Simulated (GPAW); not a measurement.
**Collinear magnetic orders of NaFeAs with GPAW**

A self-consistent run ends on one state, which hangs on the start. Several orders of NaFeAs are started in GPAW and their energies compared.

Program: GPAW 26.7.0. Level of theory: PBE; plane waves with GPAW's PAW setups, scalar-relativistic. Results are calculated unless marked as measured.

## 1. Set-up

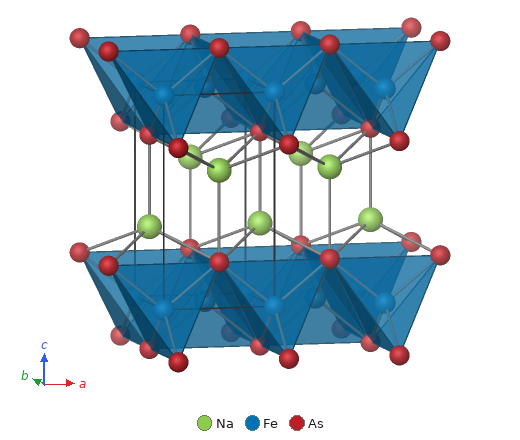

Start, viewed slightly off an axis; sodium green, iron blue, arsenic red. 2×1×1 cells are drawn. Some periodic images of atoms are drawn too.

As a file:

```
Na Fe As
1.0
     3.87677    0.00000    0.00000
     0.00000    3.87677    0.00000
     0.00000    0.00000    7.32217
Na Fe As
2 2 2
Direct
  0.00000 0.50000 0.35718
  0.50000 0.00000 0.64282
  0.00000 0.00000 0.00000
  0.50000 0.50000 0.00000
  0.50000 0.00000 0.21372
  0.00000 0.50000 0.78628
```

The cell comes from a database of computed structures and need not be the stable phase.

## 2. Order 1, typed as ferro ++

Parallel moments need no larger cell; this start tests for a ferromagnetic state only.

File order1.py:

```python
import json
import numpy as np
from ase import Atoms
from ase.parallel import paropen, parprint
from gpaw import GPAW

atoms = Atoms(['Na', 'Na', 'Fe', 'Fe', 'As', 'As'],
    cell=[[3.87676772, 0.0, 0.0],
         [0.0, 3.87676772, 0.0],
         [0.0, 0.0, 7.32216623]],
    scaled_positions=[[0.0, 0.5, 0.3571843],
         [0.5, 0.0, 0.6428157],
         [0.0, 0.0, 0.0],
         [0.5, 0.5, 0.0],
         [0.5, 0.0, 0.21371917],
         [0.0, 0.5, 0.78628083]],
    pbc=True,
    magmoms=[0.0, 0.0, 2.8, 2.8, 0.0, 0.0])
atoms.calc = GPAW(mode={'name': 'pw', 'ecut': 700},
    xc='PBE',
    kpts={'size': (10, 10, 6), 'gamma': True},
    occupations={'name': 'fermi-dirac', 'width': 0.1},
    convergence={'density': 1e-05, 'energy': 1e-05},
    maxiter=200,
    symmetry={'tolerance': 1e-4},
    txt='order1.txt')
e = atoms.get_potential_energy(force_consistent=True)
res = {'free_energy': e, 'energy_sigma0': atoms.get_potential_energy(), 'fermi_energy': atoms.calc.get_fermi_level()}
res['moments'] = atoms.get_magnetic_moments().tolist()
res['total'] = atoms.get_magnetic_moment()
parprint('site moments (muB):', np.round(res['moments'], 3))
parprint(f"total moment: {res['total']:.3f} muB")
parprint(f'free energy: {e:.6f} eV')
atoms.calc.write('order1.gpw')
with paropen('results.json', 'w') as f:
    json.dump(res, f)
```

Launch:

```console
$ OMP_NUM_THREADS=1 mpirun -n 4 gpaw python order1.py > order1.log
```

Numbers of over 12 decimals in the logs are rounded to 6 here.

Output:

```text
site moments (muB): [ 0.006  0.006  2.2    2.2   -0.051 -0.051]
total moment: 4.463 muB
free energy: -31.604667 eV

--- order1.txt ---
Input parameters:
  mode=PW(ecut=700),
  convergence={'density': 1e-05, 'energy': 1e-05},
  kpts=MonkhorstPack(size=(10, 10, 6), gamma=True),
  maxiter=200,
  occupations=Occupations(name='fermi-dirac', width=0.1),
  symmetry=Symmetry(tolerance=0.0001),
  xc=XC(name='PBE')

Diagonalizing LCAO Hamiltonian
Converting LCAO to pw mode
   .---------.
  /|         |
 * |         |
 |As         |
 | |         |
 | |  Na     |
 | |         |
 |Na         |
 | |         |
 | .--As-----.
 |/    Fe   /
 Fe--------*

Atoms  # Å, Bohr magnetons
|   | symbol |        x |        y |        z |    initial magnetic moments |
|---|--------|----------|----------|----------|-----------------------------|
| 0 |     Na | 0.000000 | 1.938384 | 2.615363 | ( 0.0000,  0.0000,  0.0000) |
| 1 |     Na | 1.938384 | 0.000000 | 4.706803 | ( 0.0000,  0.0000,  0.0000) |
| 2 |     Fe | 0.000000 | 0.000000 | 0.000000 | ( 0.0000,  0.0000,  2.8000) |
| 3 |     Fe | 1.938384 | 1.938384 | 0.000000 | ( 0.0000,  0.0000,  2.8000) |
| 4 |     As | 1.938384 | 0.000000 | 1.564887 | ( 0.0000,  0.0000,  0.0000) |
| 5 |     As | 0.000000 | 1.938384 | 5.757279 | ( 0.0000,  0.0000,  0.0000) |

Unit cell  # Å
| periodic |        x |        y |        z |  lengths |    angles |
|----------|----------|----------|----------|----------|-----------|
|      yes | 3.876768 | 0.000000 | 0.000000 | 3.876768 | 90.000000 |
|      yes | 0.000000 | 3.876768 | 0.000000 | 3.876768 | 90.000000 |
|      yes | 0.000000 | 0.000000 | 7.322166 | 7.322166 | 90.000000 |

Number of symmetries: 8

BZ-sampling:
  Number of BZ points: 600
  Number of IBZ points: 84

  Monkhorst-Pack size: [10, 10, 6]
  Monkhorst-Pack shift: [0.05, 0.05, 0.083333]

K-points  # in reciprocal-cell coordinates
|     |                                coordinates |     weight |
|-----|--------------------------------------------|------------|
|   0 | (  0.00000000,   0.00000000,   0.00000000) | 0.00166667 |
|   1 | (  0.00000000,   0.00000000,   0.16666667) | 0.00333333 |
|   2 | (  0.00000000,   0.00000000,   0.33333333) | 0.00333333 |
|   3 | (  0.00000000,   0.00000000,   0.50000000) | 0.00166667 |
|   4 | (  0.10000000,   0.00000000,   0.00000000) | 0.00666667 |
|   5 | (  0.10000000,   0.00000000,   0.16666667) | 0.01333333 |
|   6 | (  0.10000000,   0.00000000,   0.33333333) | 0.01333333 |
|   7 | (  0.10000000,   0.00000000,   0.50000000) | 0.00666667 |
|   8 | (  0.10000000,   0.10000000,   0.00000000) | 0.00666667 |
|   9 | (  0.10000000,   0.10000000,   0.16666667) | 0.01333333 |
| ... |                                            |            |
|  83 | (  0.50000000,   0.50000000,   0.50000000) | 0.00166667 |

Plane wave coefficients: 4664
Cutoff: 700.0 eV

Spin-components: 2 (collinear spins)
Bands:           32
Projectors:      32
Spin-degeneracy: 1
Datatype:        complex128

Parallelization:
  kpt:    4
  domain: 1
  band:   1

Density:
  Valence electrons: 40.0
  Components: 2
  Grid points: [24 24 45]
  Charge: 0.0  # |e|

Potential:
  Grid points: [24 24 45]

species:
  Na:
    name:    Sodium
    Z:       11.0
    valence: 7
    core:    4
    charge:  0.0  # [|e|]
    compensation charges:
      type: gauss
      rc: 0.37  # [Å]
      lmax: 2
    cutoffs:
      filter: 2.17  # [Å]
      core: 2.59  # [Å]
    projectors
    | kind |    occ | energy [eV] | rcut [Å] |
    |------|--------|-------------|----------|
    |   3s |  1.000 |      -2.744 |    1.201 |
    |   2p |  6.000 |     -28.672 |    1.217 |
    |   3p |  0.000 |      -0.743 |    1.217 |
    |    s |        |      24.468 |    1.201 |
    |    d |        |       0.000 |    1.238 |

    Using partial waves for Na as LCAO basis

  Fe:
    name:    Iron
    Z:       26.0
    valence: 8
    core:    18
    charge:  0.0  # [|e|]
    compensation charges:
      type: gauss
      rc: 0.33  # [Å]
      lmax: 2
    cutoffs:
      filter: 2.06  # [Å]
      core: 2.67  # [Å]
    projectors
    | kind |    occ | energy [eV] | rcut [Å] |
    |------|--------|-------------|----------|
    |   4s |  2.000 |      -5.291 |    1.164 |
    |   4p |  0.000 |      -1.326 |    1.058 |
    |   3d |  6.000 |      -7.505 |    1.058 |
    |    s |        |      21.920 |    1.164 |
    |    p |        |      25.885 |    1.058 |
    |    d |        |      19.706 |    1.058 |

    Using partial waves for Fe as LCAO basis

  As:
    name:    Arsenic
    Z:       33.0
    valence: 5
    core:    28
    charge:  0.0  # [|e|]
    compensation charges:
      type: gauss
      rc: 0.33  # [Å]
      lmax: 2
    cutoffs:
      filter: 1.87  # [Å]
      core: 2.96  # [Å]
    projectors
    | kind |    occ | energy [eV] | rcut [Å] |
    |------|--------|-------------|----------|
    |   4s |  2.000 |     -14.487 |    1.058 |
    |   4p |  3.000 |      -5.196 |    1.058 |
    |    s |        |      12.725 |    1.058 |
    |    p |        |      22.016 |    1.058 |
    |    d |        |       0.000 |    1.058 |

    Using partial waves for As as LCAO basis

Reference energy: -201082.077395  # eV

eigensolver:
  PPCG
  Converge bands: occupied
  niter=2

density mixing:
  MSR1-Mixer
  Pratt-step length: 0.05
  Maximum mixing coefficient: 0.75
  Old densities: 10
  SVD Regularization: 0.005
  Good broyden scale: 1.0
  Trust region scale: 1.0
  Backstep threshold: 4.0
  History deletion threshold: 6.0
  Fourier metric: weight=20.0, sigma=0.015

occupation numbers:
  Fermi-Dirac:
    width: 0.1000  # eV

poisson solver:
  ecut: 5600.0  # eV

xc functional:
  name: PBE with 2 nearest neighbor stencil

convergence criteria:
- Maximum integral of absolute [dens]ity change: 1e-05 electrons / valence electron
- Maximum [total energy] change in last 3 cyles: 1e-05 eV / valence electron
- Maximum integral of absolute [eigenst]ate change: 4e-08 eV^2 / valence electron
maximum number of iterations: 200

SCF iterations
|iter     |      energy | eigst |  dens |  magmom |
|---------|-------------|-------|-------|---------|
|iter:   1|       0s |  -31.984809 | +0.14 |       |  +5.6202|
|iter:   2|       8s |  -31.582829 | -1.75 | -0.99 |  +5.5494|
|iter:   3|      16s |  -31.451255 | -2.51 | -1.16 |  +5.4555|
|iter:   4|      23s |  -31.462193 | -2.63 | -1.29 |  +5.2684|
|iter:   5|      31s |  -31.500701 | -3.00 | -1.49 |  +5.1107|
|iter:   6|      39s |  -31.527918 | -2.99 | -1.69 |  +4.9077|
|iter:   7|      47s |  -31.530084 | -4.23 | -2.18 |  +4.8427|
|iter:   8|      55s |  -31.532679 | -3.98 | -2.36 |  +4.6876|
|iter:   9|      62s |  -31.532937 | -4.00 | -2.60 |  +4.5277|
|iter:  10|      70s |  -31.533106 | -4.17 | -2.54 |  +4.4459|
|iter:  11|      78s |  -31.533227c| -5.21 | -2.97 |  +4.4525|
|iter:  12|      86s |  -31.533226c| -5.96 | -3.36 |  +4.4587|
|iter:  13|      93s |  -31.533229c| -6.78 | -4.04 |  +4.4607|
|iter:  14|     101s |  -31.533225c| -7.08 | -3.62 |  +4.4611|
|iter:  15|     109s |  -31.533227c| -7.78c| -4.40 |  +4.4623|
|iter:  16|     115s |  -31.533228c| -7.60c| -4.77 |  +4.4628|
|iter:  17|     118s |  -31.533228c| -8.27c| -5.40c|  +4.4626|

Converged in 17 steps
Energy contributions relative to reference atoms: (reference = -201082.077395)

Energy contributions:
  Kinetic:          41.724323
  Coulomb:         -36.537526
  Zero:              0.026688
  External:          0.000000
  Xc:              -36.675275
  Entropy:          -0.142878
  Spinorbit:         0.000000
  ----------------------------
  Free energy:     -31.604667
  Extrapolated:    -31.533228

dipole moment: (-25.857906, -25.857906, -35.562857)  # |e|*Ang

Total magnetic moment: (0.000000, 0.000000, 4.462625)

Local magnetic moments
|        x |        y |         z |
|----------|----------|-----------|
| 0.000000 | 0.000000 |  0.005563 |  # Na   0
| 0.000000 | 0.000000 |  0.005563 |  # Na   1
| 0.000000 | 0.000000 |  2.200047 |  # Fe   2
| 0.000000 | 0.000000 |  2.200047 |  # Fe   3
| 0.000000 | 0.000000 | -0.050888 |  # As   4
| 0.000000 | 0.000000 | -0.050888 |  # As   5

Fermi level: 5.275
Eigenvalues  # (at kpt = [0.000, 0.000, 0.000])
| band index |      eig [eV] | occ [0-1] |      eig [eV] | occ [0-1] |
|------------|---------------|-----------|---------------|-----------|
|          0 |       -18.829 |     1.000 |       -18.823 |     1.000 |
|        ... |               |           |               |           |
|         11 |         1.605 |     1.000 |         2.794 |     1.000 |
|         12 |         2.111 |     1.000 |         3.571 |     1.000 |
|         13 |         2.915 |     1.000 |         3.586 |     1.000 |
|         14 |         2.915 |     1.000 |         3.586 |     1.000 |
|         15 |         3.244 |     1.000 |         4.601 |     0.999 |
|         16 |         3.510 |     1.000 |         5.126 |     0.816 |
|         17 |         3.695 |     1.000 |         5.863 |     0.003 |
|         18 |         4.548 |     0.999 |         6.207 |     0.000 |
|         19 |         4.548 |     0.999 |         6.207 |     0.000 |
|         20 |         4.715 |     0.996 |         6.543 |     0.000 |
|         21 |         5.342 |     0.339 |         6.612 |     0.000 |
|         22 |         6.611 |     0.000 |         6.901 |     0.000 |
|         23 |         6.984 |     0.000 |         7.960 |     0.000 |
|         24 |         6.984 |     0.000 |         7.960 |     0.000 |
|         25 |         9.047 |     0.000 |         9.848 |     0.000 |
|         26 |         9.540 |     0.000 |        10.148 |     0.000 |
|        ... |               |           |               |           |
|         31 |        13.502 |     0.000 |        14.127 |     0.000 |

No gap
No difference between direct/indirect transitions
```

It took 2.2 min on 4 MPI ranks of Arm Neoverse V2, shared host; peak memory 1.4 GiB; 8.9 min of CPU time.

Spin moment in the augmentation sphere by atom:

| atom | spin moment in the augmentation sphere (μB) |
| --- | --- |
| Na1 | 0.01 |
| Na2 | 0.01 |
| Fe3 | 2.20 |
| Fe4 | 2.20 |
| As5 | -0.05 |
| As6 | -0.05 |

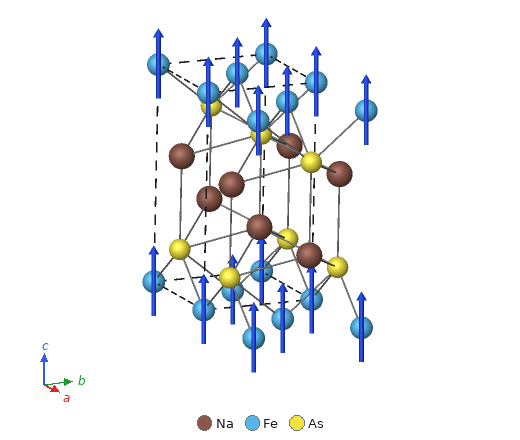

Spin moment in the augmentation sphere as arrows, the longest 2.20 μB. Up and down stand for the sign. Arrows give size and sign along the axis of quantisation, drawn up and down the page. 2×1×1 cells are drawn. Some periodic images of atoms are drawn too.

Read from the output:

```
magnetization : 4.463 μB
final state   : ferromagnetic
```

After 17 cycles the largest moment stands at 2.20 μB.

[end of part 1 of 2]

[Logs and program files are shortened in this print: banners, set-up blocks, solver, clock and traceback lines can be left out without a mark of their own.]

[Logs are printed without paths, hosts, clocks, repeated set-up lines and the standing remarks that a program may print on its own settings, such as how far it seeks lower states.]

[Hosts, paths, dates, database ids (printed as entryN), source tags and the programs' standing remarks are cut or masked in the printed files.]

[Where a cell is said to come from a database of computed structures, the database is the Materials Project.]
